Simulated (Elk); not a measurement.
# TlBr: which peaks come from the k-mesh?

TlBr (space group Pm3̄m, No. 221), with a = 3.980 Å. Two runs with PBEsol in Elk differ in the mesh of k-points alone. The plot shows ε₂, with Lorentzian lines of 0.20 eV full width.

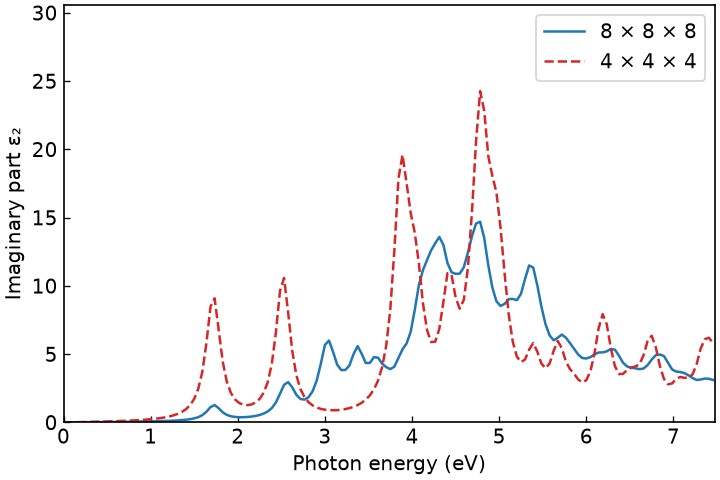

The two curves differ by up to 59 % of the tallest peak. The coarse mesh has peaks at 1.7, 2.5, 3.9 and 4.8 eV where the fine one gives less than two thirds of the height. With few points each transition shows as a line of its own, so such peaks belong largely to the sampling, not to the crystal. The finer curve still shows ripples too, so it isn't settled either. The dielectric constant ε∞ changes as well, from 8.07 to 6.79.

Values given without a source come from calculations.

Wall times in the study that this comes from, which may hold more runs than are used here (Elk, PBEsol, LAPW, TlBr, 2 atoms), all on 4 threads of Arm Neoverse V2, shared host:

| run | k-mesh | wall time |
| --- | --- | --- |
| SCF | 8×8×8 | 9.9 s |
| independent-particle spectrum | 8×8×8 | 1 s |
| SCF | 4×4×4 | 5.3 s |
| independent-particle spectrum | 4×4×4 | 0.55 s |

Each time is that of one step. Some steps read the files of earlier runs, which need not all be listed here.
